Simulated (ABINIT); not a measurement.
# Neighbours in PtTe₂, shell by shell

PtTe₂ (space group P3̄m1, No. 164); a = 4.030 Å and c = 5.083 Å. Cell and atoms were relaxed with LDA in ABINIT.

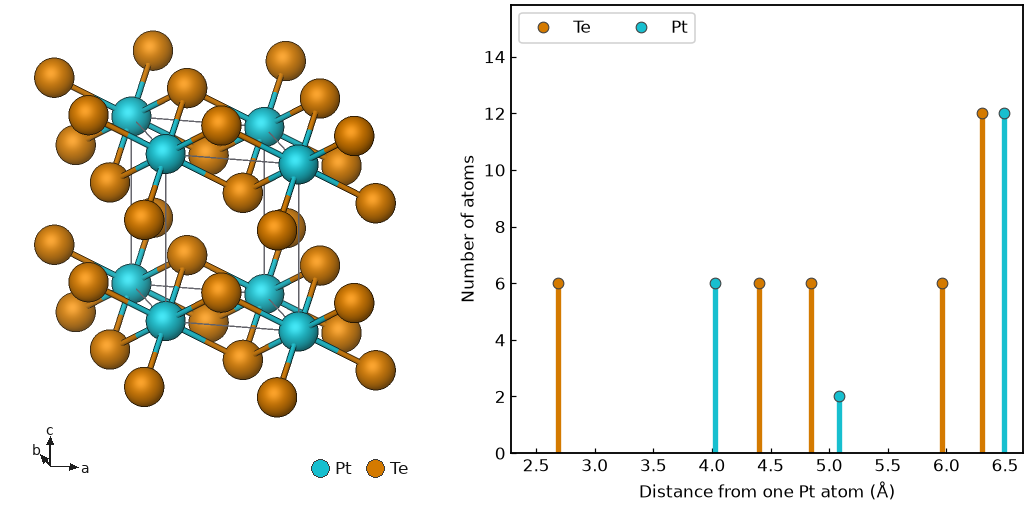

Counting outward from one Pt, the atoms come in shells: 6 Te at 2.69 Å, 6 Pt at 4.03 Å, 6 Te at 4.40 Å and 6 Te at 4.85 Å. A pair distribution function has its peaks at these distances, each broadened by the atoms' motion. The nearest other Pt atoms lie 4.03 Å away, 1.50 times as far as the first shell.

| distance (Å) | element | atoms |
| --- | --- | --- |
| 2.690 | Te | 6 |
| 4.030 | Pt | 6 |
| 4.399 | Te | 6 |
| 4.845 | Te | 6 |
| 5.083 | Pt | 2 |
| 5.966 | Te | 6 |
| 6.302 | Te | 12 |
| 6.487 | Pt | 12 |

Measured cost: 5.9 min on 8 MPI ranks of Arm Neoverse V2, shared host (ABINIT, relax cell and atoms, LDA, Te2Pt, 3 atoms, k-mesh 12×12×8, cutoff 544.2 eV).
